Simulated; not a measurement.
# Energy along a hop: V_Li in Li₅SbO₅

A Li vacancy in Li₅SbO₅ (C2/m), in a supercell of 132 atoms with charge −1. A path for a Li atom between two relaxed sites was found by the nudged elastic band method with three images, the highest of which climbs to the saddle (PBEsol). Points are images; the line only guides the eye.

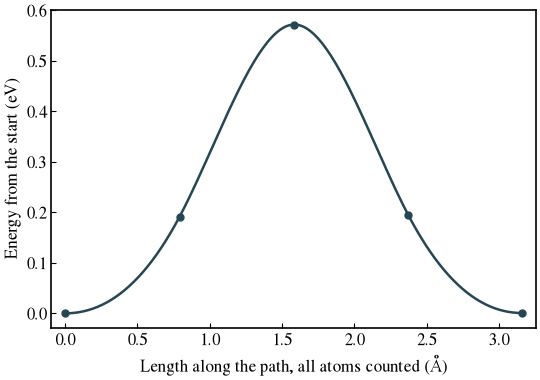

The barrier is 0.57 eV, the same both ways to within 0.01 eV. At the highest image the moving Li atom is 1.80 Å from its nearest neighbour, an O atom, against 1.97 Å at the start. With an assumed attempt frequency of 10¹³ per second, that means about 620000 hops per second at 400 K. No image-charge correction is applied; it largely cancels along a path at fixed charge. The host's structure is taken as given; whether Li₅SbO₅ has it at room conditions isn't tested.

Values given without a source come from calculations.

The run (nudged elastic band, PBEsol, Li59Sb12O60, 131 atoms, charge -1, k-mesh 1×1×1, cutoff 420 eV) took 21 s on 1 × NVIDIA GB200 (shared by up to 2 runs) with 32 threads of Arm Neoverse V2, shared host.
